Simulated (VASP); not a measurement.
# BrF3: molecular dynamics, part 3 of 4

What do the atoms of BrF3 do when heated? The start is a cell from a database of measured crystal structures.

VASP 6.6.1; PBEsol; plane waves and PAW (Br, F).

So far. Step 3 (Going on with the relaxation): The run ended after 38 ionic steps, 0.010 eV below its first step, once forces and stress met EDIFFG = -0.02.

## (4) Molecular dynamics

System of this step: BrF3. The structure is orthorhombic, space group Cmc2_1 (No. 36). The conventional cell has a = 5.559 Å, b = 7.781 Å, c = 6.075 Å, α = 90.00°, β = 90.00°, γ = 90.00°. Nearest to Br lie 2 F at 1.79 to 1.80 Å. F has 1 Br at 1.79 Å nearest. F has 1 Br at 2.06 Å nearest. F has 1 Br at 1.80 Å nearest. Farther neighbours and most contacts between anions are not listed.

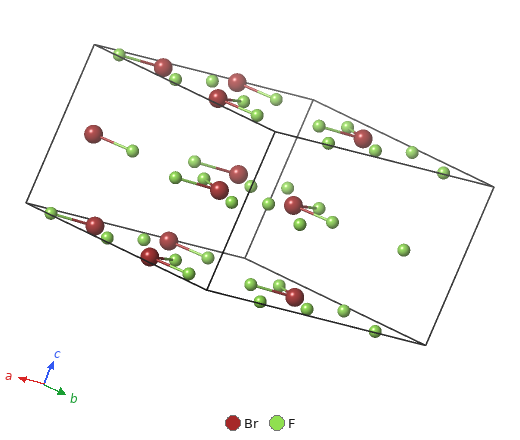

The cell of this step (bromine red, fluorine green). Bonds to atoms that aren't drawn are left out. Some periodic images of atoms are drawn too.

Few k-points, a looser threshold and, at fixed cell, a modest cutoff make many steps affordable, at some cost in the accuracy of forces and more in that of pressure. The electronic smearing is set to the highest ionic temperature of the stage, and to no less than 300 K.

The input, INCAR:

```
SYSTEM = BrF3
PREC = Normal
ENCUT = 340
EDIFF = 1E-04
NELM = 120
ISMEAR = -1
SIGMA = 0.0259
LREAL = Auto
ALGO = VeryFast
GGA = PS
LWAVE = .FALSE.
LCHARG = .FALSE.
NCORE = 4
IBRION = 0
NSW = 250
POTIM = 1
TEBEG = 100
TEEND = 100
ISYM = 0
ISIF = 2
NELMIN = 4
MAXMIX = 40
NBLOCK = 1
RANDOM_SEED = 725464 0 0
NWRITE = 1
MDALGO = 4
NHC_NCHAINS = 3
NHC_PERIOD = 40
```

The input, POSCAR:

```
BrF3
1.0
    0.0000000000      7.7807234118      6.0754066047
    0.0000000000     -7.7807234118      6.0754066047
    5.5593924034      0.0000000000     -6.0754066047
Br F
8 24
Direct
    0.3873117586      0.5483866996      0.5000000000
    0.8873117586      0.0483866997      0.5000000000
    0.8873117586      0.5483866997      0.0000000000
    0.3873117586      0.0483866997      0.0000000000
    0.7983866996      0.6373117586      0.5000000000
    0.2983866997      0.1373117585      0.5000000000
    0.2983866997      0.6373117586      0.0000000000
    0.7983866997      0.1373117586      0.0000000000
    0.2040190037      0.4680298582      0.5000000000
    0.7040190037      0.9680298582      0.5000000000
    0.7040190037      0.4680298582      0.0000000000
    0.2040190037      0.9680298582      0.0000000000
    0.7180298582      0.4540190037      0.5000000000
    0.2180298582      0.9540190037      0.5000000000
    0.2180298582      0.4540190037      0.0000000000
    0.7180298582      0.9540190037      0.0000000000
    0.4167318122      0.3485024724      0.5000000000
    0.9167318122      0.8485024724      0.5000000000
    0.9167318122      0.3485024724      0.0000000000
    0.4167318122      0.8485024724      0.0000000000
    0.5985024724      0.6667318122      0.5000000000
    0.0985024724      0.1667318122      0.5000000000
    0.0985024724      0.6667318122      0.0000000000
    0.5985024724      0.1667318122      0.0000000000
    0.3480156198      0.7170027756      0.5000000000
    0.8480156198      0.2170027756      0.5000000000
    0.8480156198      0.7170027756      0.0000000000
    0.3480156198      0.2170027756      0.0000000000
    0.4670027756      0.0980156198      0.5000000000
    0.9670027756      0.5980156198      0.5000000000
    0.9670027756      0.0980156198      0.0000000000
    0.4670027756      0.5980156198      0.0000000000
```

The input, KPOINTS:

```
Automatic mesh
0
Gamma
1 1 1
0 0 0
```

PAW data sets: Br and F (PBE family, release 64).

Command:

```sh
mpirun -np 4 vasp_gam
```

Output:

```text
[banner, memory and clock lines left out]
running    4 mpi-ranks, on    1 nodes
 distrk:  each k-point on    4 cores,    1 groups
 distr:  one band on    4 cores,    1 groups

 POSCAR found type information on POSCAR BrF
 POSCAR found :  2 types and      32 ions
 [... a notice as in an earlier step ...]

 LDA part: xc-table for (Slater+PW92), standard interpolation
 POSCAR, INCAR and KPOINTS ok, starting setup
 FFT: planning ... GRIDC
 FFT: planning ... GRID_SOFT
 FFT: planning ... GRID
 WAVECAR not read
 prediction of wavefunctions initialized - no I/O
 entering main loop
       N       E                     dE             d eps       ncg     rms          rms(c)
RMM:   1     0.428238682566E+04    0.42824E+04   -0.81309E+04   134   0.103E+03
RMM:   2     0.141890729662E+04   -0.28635E+04   -0.30434E+04   134   0.357E+02
RMM:   3     0.462735856058E+03   -0.95617E+03   -0.11506E+04   134   0.238E+02
RMM:   4     0.102384688627E+03   -0.36035E+03   -0.35749E+03   134   0.150E+02
RMM:   5    -0.331473728920E+02   -0.13553E+03   -0.11793E+03   134   0.807E+01
RMM:   6    -0.854218676218E+02   -0.52274E+02   -0.41052E+02   134   0.467E+01
RMM:   7    -0.102238477560E+03   -0.16817E+02   -0.15437E+02   134   0.259E+01
RMM:   8    -0.109036150298E+03   -0.67977E+01   -0.58760E+01   134   0.154E+01
RMM:   9    -0.112133017861E+03   -0.30969E+01   -0.28273E+01   282   0.887E+00
RMM:  10    -0.112764151648E+03   -0.63113E+00   -0.58096E+00   285   0.347E+00
RMM:  11    -0.112872247439E+03   -0.10810E+00   -0.70305E-01   282   0.145E+00
RMM:  12    -0.112896197806E+03   -0.23950E-01   -0.23263E-01   278   0.667E-01    0.677E+01
RMM:  13    -0.948086713122E+02    0.18088E+02   -0.47251E+01   467   0.152E+01    0.568E+01
RMM:  14    -0.928411143991E+02    0.19676E+01   -0.37311E+00   380   0.573E+00    0.283E+01
RMM:  15    -0.927099227354E+02    0.13119E+00   -0.10538E+00   294   0.305E+00    0.153E+00
RMM:  16    -0.926486558819E+02    0.61267E-01   -0.13680E-01   268   0.107E+00    0.602E-01
RMM:  17    -0.926462462626E+02    0.24096E-02   -0.24502E-02   268   0.432E-01    0.252E-01
RMM:  18    -0.926465786261E+02   -0.33236E-03   -0.17203E-03   252   0.111E-01    0.121E-01
RMM:  19    -0.926467927059E+02   -0.21408E-03   -0.43179E-04   209   0.546E-02    0.356E-02
RMM:  20    -0.926467967829E+02   -0.40770E-05   -0.77352E-05   157   0.192E-02
      1 T=   100. E= -.92246347E+02 F= -.92646797E+02 E0= -.92646797E+02  EK= 0.40045E+00 SP= -.14E-05 SK= 0.13E-05
 bond charge predicted
       N       E                     dE             d eps       ncg     rms          rms(c)
RMM:   1    -0.926383362336E+02    0.84565E-02   -0.21825E+00   268   0.463E+00    0.257E-01
RMM:   2    -0.926439581679E+02   -0.56219E-02   -0.82085E-02   268   0.107E+00    0.221E-01
RMM:   3    -0.926449772684E+02   -0.10191E-02   -0.10947E-02   268   0.287E-01    0.193E-01
RMM:   4    -0.926450896065E+02   -0.11234E-03   -0.17430E-03   240   0.103E-01    0.100E-01
RMM:   5    -0.926451583855E+02   -0.68779E-04   -0.45643E-04   202   0.490E-02
      2 T=    99. E= -.92246600E+02 F= -.92645158E+02 E0= -.92645158E+02  EK= 0.39856E+00 SP= -.13E-04 SK= 0.12E-04
[... from here on, the cycles between the ionic steps are left out ...]
      5 T=    95. E= -.92246791E+02 F= -.92627165E+02 E0= -.92627165E+02  EK= 0.38042E+00 SP= -.15E-03 SK= 0.11E-03
      9 T=    84. E= -.92246640E+02 F= -.92582258E+02 E0= -.92582258E+02  EK= 0.33610E+00 SP= -.93E-03 SK= 0.45E-03
     13 T=    72. E= -.92246397E+02 F= -.92533462E+02 E0= -.92533462E+02  EK= 0.28894E+00 SP= -.32E-02 SK= 0.13E-02
     17 T=    64. E= -.92246178E+02 F= -.92499681E+02 E0= -.92499681E+02  EK= 0.25816E+00 SP= -.79E-02 SK= 0.33E-02
     21 T=    62. E= -.92245986E+02 F= -.92485227E+02 E0= -.92485227E+02  EK= 0.24839E+00 SP= -.16E-01 SK= 0.67E-02
     25 T=    62. E= -.92245782E+02 F= -.92478007E+02 E0= -.92478007E+02  EK= 0.24793E+00 SP= -.27E-01 SK= 0.12E-01
     29 T=    60. E= -.92245539E+02 F= -.92461379E+02 E0= -.92461379E+02  EK= 0.24017E+00 SP= -.42E-01 SK= 0.18E-01
     33 T=    54. E= -.92245347E+02 F= -.92429891E+02 E0= -.92429891E+02  EK= 0.21902E+00 SP= -.61E-01 SK= 0.26E-01
     37 T=    48. E= -.92245215E+02 F= -.92394687E+02 E0= -.92394687E+02  EK= 0.19475E+00 SP= -.82E-01 SK= 0.37E-01
     41 T=    46. E= -.92245116E+02 F= -.92375012E+02 E0= -.92375012E+02  EK= 0.18619E+00 SP= -.11E+00 SK= 0.49E-01
     45 T=    51. E= -.92245012E+02 F= -.92383099E+02 E0= -.92383099E+02  EK= 0.20601E+00 SP= -.13E+00 SK= 0.61E-01
     49 T=    62. E= -.92244948E+02 F= -.92414182E+02 E0= -.92414182E+02  EK= 0.24979E+00 SP= -.15E+00 SK= 0.69E-01
     53 T=    74. E= -.92245011E+02 F= -.92449590E+02 E0= -.92449590E+02  EK= 0.29822E+00 SP= -.17E+00 SK= 0.71E-01
     57 T=    82. E= -.92245196E+02 F= -.92469096E+02 E0= -.92469096E+02  EK= 0.32981E+00 SP= -.18E+00 SK= 0.71E-01
     61 T=    83. E= -.92245382E+02 F= -.92463759E+02 E0= -.92463759E+02  EK= 0.33496E+00 SP= -.18E+00 SK= 0.68E-01
     65 T=    80. E= -.92245450E+02 F= -.92440976E+02 E0= -.92440976E+02  EK= 0.32127E+00 SP= -.19E+00 SK= 0.66E-01
     69 T=    77. E= -.92245445E+02 F= -.92418956E+02 E0= -.92418956E+02  EK= 0.30758E+00 SP= -.20E+00 SK= 0.64E-01
     73 T=    77. E= -.92245396E+02 F= -.92412067E+02 E0= -.92412067E+02  EK= 0.30908E+00 SP= -.20E+00 SK= 0.63E-01
     77 T=    81. E= -.92245331E+02 F= -.92418853E+02 E0= -.92418853E+02  EK= 0.32499E+00 SP= -.21E+00 SK= 0.61E-01
     81 T=    85. E= -.92245264E+02 F= -.92424010E+02 E0= -.92424010E+02  EK= 0.34017E+00 SP= -.22E+00 SK= 0.60E-01
     85 T=    84. E= -.92245208E+02 F= -.92412920E+02 E0= -.92412920E+02  EK= 0.33967E+00 SP= -.23E+00 SK= 0.58E-01
     89 T=    80. E= -.92245137E+02 F= -.92383087E+02 E0= -.92383087E+02  EK= 0.32053E+00 SP= -.24E+00 SK= 0.57E-01
     93 T=    73. E= -.92245039E+02 F= -.92344859E+02 E0= -.92344859E+02  EK= 0.29291E+00 SP= -.25E+00 SK= 0.57E-01
     97 T=    68. E= -.92244904E+02 F= -.92315052E+02 E0= -.92315052E+02  EK= 0.27383E+00 SP= -.26E+00 SK= 0.59E-01
    101 T=    69. E= -.92244711E+02 F= -.92307662E+02 E0= -.92307662E+02  EK= 0.27797E+00 SP= -.28E+00 SK= 0.61E-01
    105 T=    76. E= -.92244512E+02 F= -.92324522E+02 E0= -.92324522E+02  EK= 0.30795E+00 SP= -.29E+00 SK= 0.62E-01
    109 T=    87. E= -.92244323E+02 F= -.92353048E+02 E0= -.92353048E+02  EK= 0.35155E+00 SP= -.31E+00 SK= 0.62E-01
    113 T=    97. E= -.92244265E+02 F= -.92374450E+02 E0= -.92374450E+02  EK= 0.38918E+00 SP= -.32E+00 SK= 0.60E-01
    117 T=   101. E= -.92244359E+02 F= -.92375771E+02 E0= -.92375771E+02  EK= 0.40644E+00 SP= -.33E+00 SK= 0.57E-01
    121 T=   100. E= -.92244500E+02 F= -.92356792E+02 E0= -.92356792E+02  EK= 0.40204E+00 SP= -.34E+00 SK= 0.53E-01
    125 T=    96. E= -.92244616E+02 F= -.92328364E+02 E0= -.92328364E+02  EK= 0.38661E+00 SP= -.35E+00 SK= 0.50E-01
    129 T=    93. E= -.92244687E+02 F= -.92303312E+02 E0= -.92303312E+02  EK= 0.37339E+00 SP= -.36E+00 SK= 0.48E-01
    133 T=    92. E= -.92244760E+02 F= -.92286982E+02 E0= -.92286982E+02  EK= 0.36828E+00 SP= -.37E+00 SK= 0.46E-01
    137 T=    92. E= -.92244737E+02 F= -.92275798E+02 E0= -.92275798E+02  EK= 0.36824E+00 SP= -.38E+00 SK= 0.44E-01
    141 T=    91. E= -.92244755E+02 F= -.92264069E+02 E0= -.92264069E+02  EK= 0.36759E+00 SP= -.39E+00 SK= 0.42E-01
    145 T=    90. E= -.92244760E+02 F= -.92246316E+02 E0= -.92246316E+02  EK= 0.36086E+00 SP= -.40E+00 SK= 0.41E-01
    149 T=    86. E= -.92244756E+02 F= -.92218667E+02 E0= -.92218667E+02  EK= 0.34408E+00 SP= -.41E+00 SK= 0.39E-01
    153 T=    80. E= -.92244674E+02 F= -.92185007E+02 E0= -.92185007E+02  EK= 0.32116E+00 SP= -.42E+00 SK= 0.39E-01
    157 T=    76. E= -.92244546E+02 F= -.92158493E+02 E0= -.92158493E+02  EK= 0.30549E+00 SP= -.43E+00 SK= 0.39E-01
    161 T=    77. E= -.92244393E+02 F= -.92151890E+02 E0= -.92151890E+02  EK= 0.31036E+00 SP= -.44E+00 SK= 0.40E-01
    165 T=    84. E= -.92244260E+02 F= -.92165606E+02 E0= -.92165606E+02  EK= 0.33678E+00 SP= -.46E+00 SK= 0.41E-01
    169 T=    93. E= -.92244168E+02 F= -.92187507E+02 E0= -.92187507E+02  EK= 0.37272E+00 SP= -.47E+00 SK= 0.40E-01
    173 T=   100. E= -.92244149E+02 F= -.92202305E+02 E0= -.92202305E+02  EK= 0.40217E+00 SP= -.48E+00 SK= 0.38E-01
    177 T=   103. E= -.92244231E+02 F= -.92200889E+02 E0= -.92200889E+02  EK= 0.41489E+00 SP= -.49E+00 SK= 0.35E-01
    181 T=   102. E= -.92244379E+02 F= -.92183921E+02 E0= -.92183921E+02  EK= 0.41074E+00 SP= -.50E+00 SK= 0.32E-01
    185 T=    99. E= -.92244455E+02 F= -.92159442E+02 E0= -.92159442E+02  EK= 0.39774E+00 SP= -.51E+00 SK= 0.30E-01
    189 T=    97. E= -.92244458E+02 F= -.92141575E+02 E0= -.92141575E+02  EK= 0.39039E+00 SP= -.52E+00 SK= 0.27E-01
    193 T=   101. E= -.92244433E+02 F= -.92145142E+02 E0= -.92145142E+02  EK= 0.40407E+00 SP= -.53E+00 SK= 0.25E-01
    197 T=   109. E= -.92244482E+02 F= -.92170591E+02 E0= -.92170591E+02  EK= 0.43953E+00 SP= -.54E+00 SK= 0.23E-01
    201 T=   118. E= -.92244668E+02 F= -.92196057E+02 E0= -.92196057E+02  EK= 0.47438E+00 SP= -.54E+00 SK= 0.20E-01
    205 T=   121. E= -.92244865E+02 F= -.92197961E+02 E0= -.92197961E+02  EK= 0.48410E+00 SP= -.55E+00 SK= 0.16E-01
    209 T=   117. E= -.92245010E+02 F= -.92177861E+02 E0= -.92177861E+02  EK= 0.46968E+00 SP= -.55E+00 SK= 0.14E-01
    213 T=   114. E= -.92245079E+02 F= -.92159551E+02 E0= -.92159551E+02  EK= 0.45526E+00 SP= -.55E+00 SK= 0.12E-01
    217 T=   115. E= -.92245203E+02 F= -.92164688E+02 E0= -.92164688E+02  EK= 0.46287E+00 SP= -.55E+00 SK= 0.99E-02
    221 T=   123. E= -.92245515E+02 F= -.92195171E+02 E0= -.92195171E+02  EK= 0.49422E+00 SP= -.55E+00 SK= 0.85E-02
    225 T=   133. E= -.92245960E+02 F= -.92235022E+02 E0= -.92235022E+02  EK= 0.53247E+00 SP= -.55E+00 SK= 0.77E-02
    229 T=   139. E= -.92246562E+02 F= -.92263420E+02 E0= -.92263420E+02  EK= 0.55542E+00 SP= -.55E+00 SK= 0.81E-02
    233 T=   137. E= -.92247119E+02 F= -.92265788E+02 E0= -.92265788E+02  EK= 0.54792E+00 SP= -.54E+00 SK= 0.99E-02
    237 T=   127. E= -.92247411E+02 F= -.92236636E+02 E0= -.92236636E+02  EK= 0.50549E+00 SP= -.53E+00 SK= 0.12E-01
    241 T=   110. E= -.92247269E+02 F= -.92184228E+02 E0= -.92184228E+02  EK= 0.43892E+00 SP= -.52E+00 SK= 0.14E-01
    245 T=    95. E= -.92246869E+02 F= -.92137550E+02 E0= -.92137550E+02  EK= 0.37943E+00 SP= -.50E+00 SK= 0.13E-01
    249 T=    91. E= -.92246676E+02 F= -.92131350E+02 E0= -.92131350E+02  EK= 0.36192E+00 SP= -.49E+00 SK= 0.11E-01
Information: wavefunction orthogonal band  129  0.8686
 bond charge predicted
 prediction of wavefunctions
       N       E                     dE             d eps       ncg     rms          rms(c)
RMM:   1    -0.921373359524E+02   -0.59879E-02   -0.23211E-03   254   0.718E-02    0.130E-02
RMM:   2    -0.921373554027E+02   -0.19450E-04   -0.20420E-04   171   0.325E-02    0.588E-03
RMM:   3    -0.921373602921E+02   -0.48894E-05   -0.51243E-05   121   0.139E-02    0.528E-03
RMM:   4    -0.921373617050E+02   -0.14129E-05   -0.13939E-05    85   0.787E-03
    250 T=    91. E= -.92246681E+02 F= -.92137362E+02 E0= -.92137362E+02  EK= 0.36521E+00 SP= -.49E+00 SK= 0.11E-01
Information: wavefunction orthogonal band  133  0.8993
 bond charge predicted
 prediction of wavefunctions
 wavefunctions rotated
```

The job ended after 6.7 min (4 MPI ranks of Intel Xeon 6975P-C (Granite Rapids), shared host; peak memory 0.68 GiB; 27 min of CPU time).

Parts of OUTCAR (step 4):

```text
 Found      1 irreducible k-points:

   k-points           NKPTS =      1   k-points in BZ     NKDIM =      1   number of bands    NBANDS=    134

   dimension x,y,z NGX =    48 NGY =   48 NGZ =   40
   dimension x,y,z NGXF=    96 NGYF=   96 NGZF=   80

   ENCUT  =  340.0 eV  24.99 Ry    5.00 a.u.  14.84 14.84 12.38*2*pi/ulx,y,z

   NELECT =     224.0000    total number of electrons

 E-fermi :  -0.3017

 k-point     1 :       0.0000    0.0000    0.0000
  band No.  band energies     occupation
    ...
    108      -1.5463      2.00000
    109      -1.4822      2.00000
    110      -1.4649      2.00000
    111      -1.3811      2.00000
    112      -0.9367      2.00000
    113       1.3128      0.00000
    114       1.3844      0.00000
    115       1.5295      0.00000
    116       1.6772      0.00000
    117       1.6935      0.00000
    ...

  Total      -96.2663709    -90.5048630    -86.5452128     -0.4038941      0.2369732      0.0418336
  in kB     -293.4489304   -275.8861169   -263.8159089     -1.2311911      0.7223657      0.1275214
  external PRESSURE =    -277.7169854 kB  Pullay stress =       0.0000000 kB

  energy-cutoff  :      340.00
  volume of cell :      525.60
      direct lattice vectors                 reciprocal lattice vectors
     0.000000000  7.780723412  6.075406605     0.089937886  0.064261377  0.082299018
     0.000000000 -7.780723412  6.075406605     0.089937886 -0.064261377  0.082299018
     5.559392403  0.000000000 -6.075406605     0.179875772  0.000000000  0.000000000

 POSITION                                       TOTAL-FORCE (eV/Angst)
 -----------------------------------------------------------------------------------
      2.78054     -1.22005      2.56848        -0.475736     -0.238342      0.672566
      2.69706      6.76812      2.66040        -0.117892     -0.287055     -0.237610
      0.08207      2.57703      8.75303         0.290608     -0.283926      0.362831
      5.44603      2.67458     -3.33881         0.200874      0.639044      1.871940
      2.76360      1.19481      5.52403         0.011795     -0.133113      0.004627
      2.66143      1.31809     -0.33176        -0.592079     -0.293228      0.586088
      0.12276     -2.80177      5.71947         0.077808      0.055073      0.095974
      0.17127      5.11345      5.77279        -0.653464     -0.221892     -0.271056
      2.89180     -1.79849      0.91626         0.214061     -0.584141     -0.662309
      2.89033     -1.79291      7.14209         0.211151     -0.076193     -0.076725
      5.49358      1.74087      1.12391        -0.088961      0.186450     -0.181912
      5.30692     -5.84493      1.21025        -0.074339     -0.621717     -1.920515
      2.83279      1.86362      3.85801         0.033390     -0.031656      0.123298
      2.78991     -5.73058      4.16119         0.244309      0.627898     -0.748727
      0.09706     -2.25254      4.01685         0.042197      0.443009      0.343990
      5.49115     -1.99023      4.14018         0.079642      0.180257      0.107649
      2.36026      0.51167      1.54486         0.105876      0.332998      0.297277
      2.62274      0.73985      7.57165        -0.006884      0.007753      0.080129
      0.35907      4.33177      7.73438         0.020529     -0.108973      0.058259
      0.01811     -3.24383      7.86510         0.046658     -0.514962     -0.261677
      2.59267     -0.68189      4.60941         0.024449      0.156392      0.047194
      2.24431     -0.39693     -1.49695         0.330679      0.065906      0.341831
      0.25317     -4.59023      4.77289        -0.122743     -0.262843     -0.008221
      0.09335      3.32225      4.81139         0.133807     -0.135730     -0.068168
      2.89461     -2.91951      3.16160         0.211539      0.365994     -0.072921
      2.87819      5.13916      3.38832        -0.130169      0.124512      0.093773
      0.00139      0.94361      9.52089        -0.161452      0.296196     -0.023849
      5.30981      0.99817     -2.63291         0.134540      0.426524      0.047385
      2.77103      2.91989      0.50841         0.202711     -0.308914     -0.214947
      2.97281      2.85313      6.15851        -0.164862      0.134336     -0.036028
      0.09818      6.73606      6.53708         0.102770      0.151571     -0.033302
      0.13482     -1.12212      6.37597        -0.149752     -0.087385     -0.302517
 -----------------------------------------------------------------------------------
    total drift:                               -0.018936      0.003843      0.014329

  FREE ENERGIE OF THE ION-ELECTRON SYSTEM (eV)
  ---------------------------------------------------
  free  energy   TOTEN  =       -92.1373617050 eV

  energy  without entropy=      -92.1373617049  energy(sigma->0) =      -92.13736170

[... 3 further parts left out ...]
```

(Part 3 of 4 ends here.)

[Lines on the potential files, build, host, timing and source positions are cut from VASP's logs without a mark.]

[Logs are printed without paths, hosts, clocks, repeated set-up lines and the standing remarks that a program may print on its own settings, such as how far it seeks lower states.]

[Hosts, paths, dates, database ids (printed as entryN), source tags and the programs' standing remarks are cut or masked in the printed files.]

[Runs that stopped without an error message from VASP are left out.]
